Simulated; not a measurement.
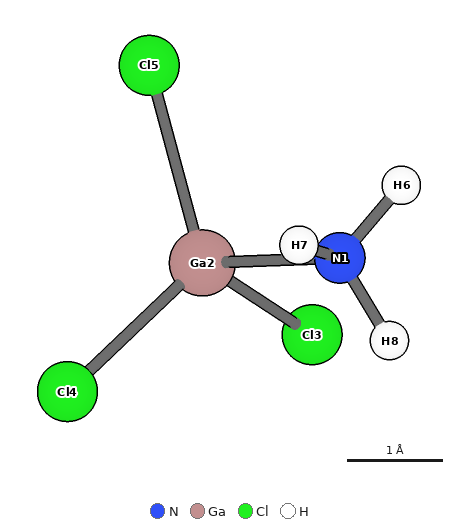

Fig. 1: The starting structure (ball-and-stick view, seen at a tilt; atoms are numbered from 1 in the order of the input). Sticks mark near contacts. Bond lengths as drawn: Cl–Ga 2.15 Å, Ga–N 2.07 Å and H–N 1.02 Å.

**Molecular dynamics of GaNH3Cl3 (part 1 of 2)**

- system: GaNH3Cl3, SMILES [NH3+][Ga-]([Cl])([Cl])[Cl]
- method: RKS BLYP/6-31G*

The geometry comes from this level: PBE0-D4/def2-TZVP. Figures and captions count atoms from 1; the log counts them from 0 in places.

### Log
```
Functional definition: BLYP
  name "BLYP"
  cite "Becke, Phys. Rev. A 38, 3098 (1988) doi:10.1103/PhysRevA.38.3098"
  cite "Lee, Yang & Parr, Phys. Rev. B 37, 785 (1988) doi:10.1103/PhysRevB.37.785"
  parameter beta = 0.0042
  parameter a = 0.04918
  parameter b = 0.132
  parameter c = 0.2533
  parameter d = 0.349
  exchange = b88_x(beta = beta)
  correlation = lyp_c(a = a, b = b, c = c, d = d)
1389 factors; their error is unknown
mean field evaluation 1: about -91474.9195 eV, gradient 6.4e1 eV
mean field evaluation 2: about -91461.0613 eV, gradient 1.1e2 eV
mean field evaluation 4: about -91482.3788 eV, gradient 3.1e0 eV
mean field evaluation 8: about -91482.3696 eV, gradient 1.5e-1 eV
mean field evaluation 16: about -91482.3697 eV, gradient 3.1e-5 eV
mean field -91482.36965529 eV, -3361.9150758546 hartree, gradient 3.1e-5 eV, S^2 0.000000; 0 other end points of the search recorded, 0 dependent functions left out
the calculation of the forces begins
reference -91482.37003384 eV, -3361.9150897661 hartree; 46, 46 occupied and 67, 67 virtual orbitals, 1389 factors
md step     0: t =     0.00 fs  T =   500.0 K  F+E_penalty+E_count = -91482.36965529 eV  E_kin = 0.387780 eV  conserved = -91481.98187529 eV  (25 SCF iters)
these checks for a lower state are left out or cut short: starts, cluster_reference, orbital_swaps, neighbouring_geometries, increment
1389 factors; their error is unknown
mean field -91482.29109863 eV, -3361.9121889507 hartree, gradient 1.8e-5 eV, S^2 0.000000; 0 other end points of the search recorded, 0 dependent functions left out
the calculation of the forces begins
reference -91482.29147678 eV, -3361.9122028473 hartree; 46, 46 occupied and 67, 67 virtual orbitals, 1389 factors
md step     1: t =     1.00 fs  T =   409.5 K  F+E_penalty+E_count = -91482.29109863 eV  E_kin = 0.317567 eV  conserved = -91481.97353200 eV  (28 SCF iters)
[... from here on the SCF iterations and repeated set-up lines of each step are left out, up to the last step ...]
md step     2: t =     2.00 fs  T =   318.3 K  F+E_penalty+E_count = -91482.21318152 eV  E_kin = 0.246830 eV  conserved = -91481.96635191 eV  (27 SCF iters)
md step     3: t =     3.00 fs  T =   334.8 K  F+E_penalty+E_count = -91482.23312168 eV  E_kin = 0.259694 eV  conserved = -91481.97342745 eV  (27 SCF iters)
md step     4: t =     4.00 fs  T =   364.8 K  F+E_penalty+E_count = -91482.26039597 eV  E_kin = 0.282889 eV  conserved = -91481.97750671 eV  (28 SCF iters)
md step     5: t =     5.00 fs  T =   325.2 K  F+E_penalty+E_count = -91482.22654798 eV  E_kin = 0.252174 eV  conserved = -91481.97437412 eV  (28 SCF iters)
md step     6: t =     6.00 fs  T =   256.2 K  F+E_penalty+E_count = -91482.16908026 eV  E_kin = 0.198695 eV  conserved = -91481.97038529 eV  (28 SCF iters)
md step     7: t =     7.00 fs  T =   235.2 K  F+E_penalty+E_count = -91482.15041284 eV  E_kin = 0.182421 eV  conserved = -91481.96799182 eV  (30 SCF iters)
md step     8: t =     8.00 fs  T =   304.9 K  F+E_penalty+E_count = -91482.20673769 eV  E_kin = 0.236500 eV  conserved = -91481.97023799 eV  (29 SCF iters)
md step     9: t =     9.00 fs  T =   414.9 K  F+E_penalty+E_count = -91482.29988047 eV  E_kin = 0.321783 eV  conserved = -91481.97809747 eV  (28 SCF iters)
md step    10: t =    10.00 fs  T =   435.8 K  F+E_penalty+E_count = -91482.31897920 eV  E_kin = 0.337999 eV  conserved = -91481.98097983 eV  (28 SCF iters)
md step    11: t =    11.00 fs  T =   339.4 K  F+E_penalty+E_count = -91482.23441874 eV  E_kin = 0.263221 eV  conserved = -91481.97119816 eV  (28 SCF iters)
md step    12: t =    12.00 fs  T =   280.5 K  F+E_penalty+E_count = -91482.18395557 eV  E_kin = 0.217543 eV  conserved = -91481.96641262 eV  (27 SCF iters)
md step    13: t =    13.00 fs  T =   331.8 K  F+E_penalty+E_count = -91482.23254732 eV  E_kin = 0.257329 eV  conserved = -91481.97521792 eV  (30 SCF iters)
md step    14: t =    14.00 fs  T =   366.5 K  F+E_penalty+E_count = -91482.26283282 eV  E_kin = 0.284256 eV  conserved = -91481.97857722 eV  (28 SCF iters)
md step    15: t =    15.00 fs  T =   310.9 K  F+E_penalty+E_count = -91482.21528826 eV  E_kin = 0.241117 eV  conserved = -91481.97417106 eV  (28 SCF iters)
md step    16: t =    16.00 fs  T =   233.3 K  F+E_penalty+E_count = -91482.14959409 eV  E_kin = 0.180961 eV  conserved = -91481.96863310 eV  (30 SCF iters)
md step    17: t =    17.00 fs  T =   236.9 K  F+E_penalty+E_count = -91482.15066536 eV  E_kin = 0.183727 eV  conserved = -91481.96693840 eV  (29 SCF iters)
md step    18: t =    18.00 fs  T =   344.6 K  F+E_penalty+E_count = -91482.24053750 eV  E_kin = 0.267274 eV  conserved = -91481.97326369 eV  (29 SCF iters)
md step    19: t =    19.00 fs  T =   443.0 K  F+E_penalty+E_count = -91482.32494242 eV  E_kin = 0.343577 eV  conserved = -91481.98136515 eV  (28 SCF iters)
md step    20: t =    20.00 fs  T =   408.6 K  F+E_penalty+E_count = -91482.29446383 eV  E_kin = 0.316901 eV  conserved = -91481.97756305 eV  (27 SCF iters)
md step    21: t =    21.00 fs  T =   316.5 K  F+E_penalty+E_count = -91482.21158949 eV  E_kin = 0.245489 eV  conserved = -91481.96610075 eV  (27 SCF iters)
md step    22: t =    22.00 fs  T =   334.7 K  F+E_penalty+E_count = -91482.22971668 eV  E_kin = 0.259611 eV  conserved = -91481.97010549 eV  (27 SCF iters)
md step    23: t =    23.00 fs  T =   413.6 K  F+E_penalty+E_count = -91482.29988439 eV  E_kin = 0.320749 eV  conserved = -91481.97913508 eV  (28 SCF iters)
md step    24: t =    24.00 fs  T =   405.3 K  F+E_penalty+E_count = -91482.29173782 eV  E_kin = 0.314358 eV  conserved = -91481.97737941 eV  (27 SCF iters)
md step    25: t =    25.00 fs  T =   319.0 K  F+E_penalty+E_count = -91482.21820901 eV  E_kin = 0.247426 eV  conserved = -91481.97078288 eV  (29 SCF iters)
md step    26: t =    26.00 fs  T =   269.6 K  F+E_penalty+E_count = -91482.17573357 eV  E_kin = 0.209130 eV  conserved = -91481.96660406 eV  (29 SCF iters)
md step    27: t =    27.00 fs  T =   332.2 K  F+E_penalty+E_count = -91482.22681408 eV  E_kin = 0.257612 eV  conserved = -91481.96920186 eV  (30 SCF iters)
md step    28: t =    28.00 fs  T =   456.1 K  F+E_penalty+E_count = -91482.33088800 eV  E_kin = 0.353736 eV  conserved = -91481.97715181 eV  (29 SCF iters)
md step    29: t =    29.00 fs  T =   503.6 K  F+E_penalty+E_count = -91482.37199316 eV  E_kin = 0.390540 eV  conserved = -91481.98145349 eV  (29 SCF iters)
md step    30: t =    30.00 fs  T =   417.5 K  F+E_penalty+E_count = -91482.29748930 eV  E_kin = 0.323807 eV  conserved = -91481.97368229 eV  (29 SCF iters)
md step    31: t =    31.00 fs  T =   333.4 K  F+E_penalty+E_count = -91482.22410861 eV  E_kin = 0.258593 eV  conserved = -91481.96551604 eV  (29 SCF iters)
md step    32: t =    32.00 fs  T =   370.4 K  F+E_penalty+E_count = -91482.26065368 eV  E_kin = 0.287244 eV  conserved = -91481.97340925 eV  (28 SCF iters)
md step    33: t =    33.00 fs  T =   417.6 K  F+E_penalty+E_count = -91482.30375103 eV  E_kin = 0.323843 eV  conserved = -91481.97990812 eV  (28 SCF iters)
md step    34: t =    34.00 fs  T =   357.2 K  F+E_penalty+E_count = -91482.25272519 eV  E_kin = 0.277025 eV  conserved = -91481.97570030 eV  (28 SCF iters)
md step    35: t =    35.00 fs  T =   246.6 K  F+E_penalty+E_count = -91482.15982477 eV  E_kin = 0.191249 eV  conserved = -91481.96857558 eV  (29 SCF iters)
md step    36: t =    36.00 fs  T =   212.0 K  F+E_penalty+E_count = -91482.13053052 eV  E_kin = 0.164449 eV  conserved = -91481.96608151 eV  (31 SCF iters)
md step    37: t =    37.00 fs  T =   297.2 K  F+E_penalty+E_count = -91482.20160976 eV  E_kin = 0.230458 eV  conserved = -91481.97115171 eV  (29 SCF iters)
md step    38: t =    38.00 fs  T =   410.0 K  F+E_penalty+E_count = -91482.29695176 eV  E_kin = 0.318011 eV  conserved = -91481.97894098 eV  (28 SCF iters)
md step    39: t =    39.00 fs  T =   419.3 K  F+E_penalty+E_count = -91482.30480868 eV  E_kin = 0.325185 eV  conserved = -91481.97962352 eV  (28 SCF iters)
md step    40: t =    40.00 fs  T =   331.0 K  F+E_penalty+E_count = -91482.22609545 eV  E_kin = 0.256672 eV  conserved = -91481.96942368 eV  (28 SCF iters)
md step    41: t =    41.00 fs  T =   304.2 K  F+E_penalty+E_count = -91482.20316682 eV  E_kin = 0.235933 eV  conserved = -91481.96723377 eV  (29 SCF iters)
md step    42: t =    42.00 fs  T =   369.8 K  F+E_penalty+E_count = -91482.26443831 eV  E_kin = 0.286767 eV  conserved = -91481.97767124 eV  (30 SCF iters)
md step    43: t =    43.00 fs  T =   372.5 K  F+E_penalty+E_count = -91482.26864970 eV  E_kin = 0.288881 eV  conserved = -91481.97976840 eV  (28 SCF iters)
md step    44: t =    44.00 fs  T =   261.9 K  F+E_penalty+E_count = -91482.17580939 eV  E_kin = 0.203151 eV  conserved = -91481.97265851 eV  (29 SCF iters)
md step    45: t =    45.00 fs  T =   153.4 K  F+E_penalty+E_count = -91482.08538843 eV  E_kin = 0.118964 eV  conserved = -91481.96642456 eV  (31 SCF iters)
md step    46: t =    46.00 fs  T =   158.2 K  F+E_penalty+E_count = -91482.09024917 eV  E_kin = 0.122728 eV  conserved = -91481.96752150 eV  (31 SCF iters)
md step    47: t =    47.00 fs  T =   258.3 K  F+E_penalty+E_count = -91482.17468768 eV  E_kin = 0.200332 eV  conserved = -91481.97435519 eV  (30 SCF iters)
md step    48: t =    48.00 fs  T =   330.9 K  F+E_penalty+E_count = -91482.23660955 eV  E_kin = 0.256646 eV  conserved = -91481.97996341 eV  (30 SCF iters)
md step    49: t =    49.00 fs  T =   290.0 K  F+E_penalty+E_count = -91482.20051795 eV  E_kin = 0.224893 eV  conserved = -91481.97562489 eV  (30 SCF iters)
these checks for a lower state are left out or cut short: starts, cluster_reference, orbital_swaps, neighbouring_geometries, increment
1389 factors; their error is unknown
mean field -91482.13922833 eV, -3361.9066078199 hartree, gradient 2.1e-5 eV, S^2 0.000000; 0 other end points of the search recorded, 0 dependent functions left out
the calculation of the forces begins
reference -91482.13960925 eV, -3361.9066218187 hartree; 46, 46 occupied and 67, 67 virtual orbitals, 1389 factors
1389 factors; their error is unknown
mean field evaluation 416: about -91482.1750 eV, gradient 2.1e-2 eV
mean field -91482.13922833 eV, -3361.9066078199 hartree, gradient 2.1e-5 eV, S^2 0.000000; 1 other end points of the search recorded, 0 dependent functions left out
the calculation of the forces begins
reference -91482.13960925 eV, -3361.9066218187 hartree; 46, 46 occupied and 67, 67 virtual orbitals, 1389 factors
md step    50: t =    50.00 fs  T =   223.7 K  F+E_penalty+E_count = -91482.13922833 eV  E_kin = 0.173462 eV  conserved = -91481.96576614 eV  (29 SCF iters)
```

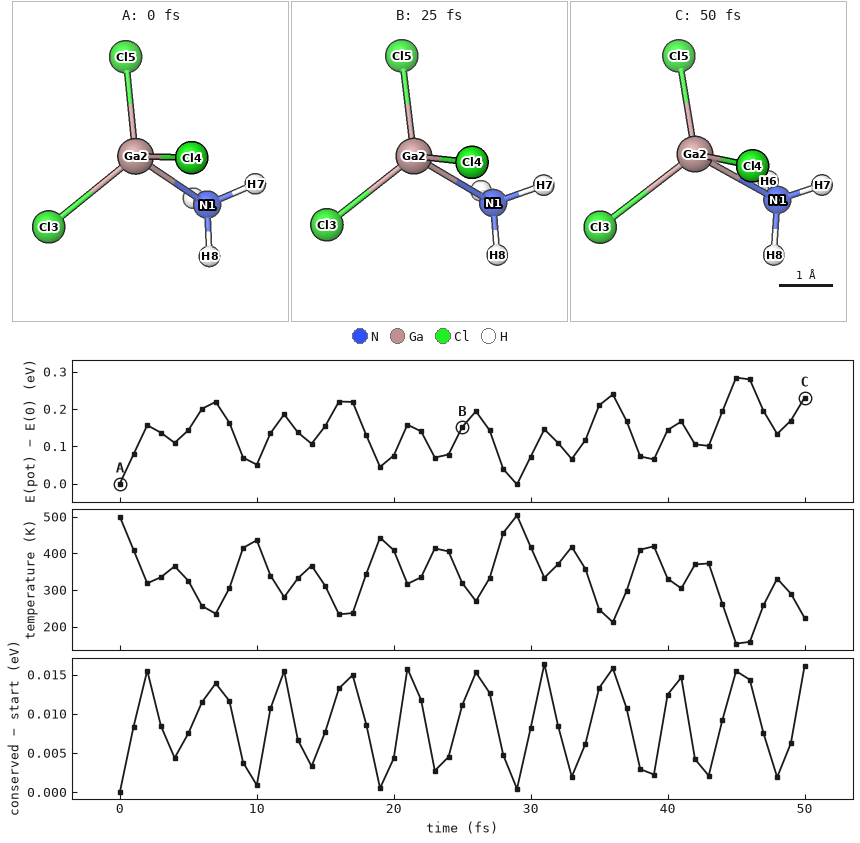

Fig. 2: Frames of the molecular dynamics (ball-and-stick, seen at a tilt) above the curves, on which the letters mark them. The trajectory kept here has 51 frames over 50 fs. The temperature starts at 500 K, ranges from 153 to 504 K and averages 324 K over the second half. The potential energy ends 0.230 eV above its first value. The conserved quantity stays within 0.016 eV. After an unweighted best fit of the last frame on the first, the root-mean-square displacement is 0.20 Å.

```
Total energy: -91482.13960925 eV, -3361.9066218187 hartree
Atom 0 at    -0.916726    -0.125824     0.731724 Å, force     2.581192    -3.050735    -0.847808 eV/Å
Atom 1 at     0.688404     0.282767    -0.731979 Å, force     0.223478    -0.663492     0.081300 eV/Å
Atom 2 at     2.263994    -1.369558    -0.452745 Å, force    -0.756506     0.673536    -0.058794 eV/Å
Atom 3 at    -0.575447    -0.026600    -2.577085 Å, force     0.362536     0.275032     0.466301 eV/Å
Atom 4 at     1.378189     2.233819     0.129495 Å, force    -0.251858    -0.325933    -0.308633 eV/Å
Atom 5 at    -0.619510     0.324279     1.561580 Å, force     0.276428     0.626019     1.585716 eV/Å
Atom 6 at    -1.739183     0.247453     0.385480 Å, force    -2.559591     1.169748    -0.961604 eV/Å
Atom 7 at    -1.020661    -1.174213     0.854731 Å, force     0.124322     1.295824     0.043522 eV/Å
Dipole moment:    -1.015983    -0.153154     0.861264 e Å
```

Run time: the run behind this (8 atoms in its input) needed 65 s of wall time on 4 threads of Arm Neoverse V2. Command: `dft run in.yaml --threads 4 --pin off --events-out ev --progress --plain --max-ram 10444MiB`. The host was shared, and the program was a development build.
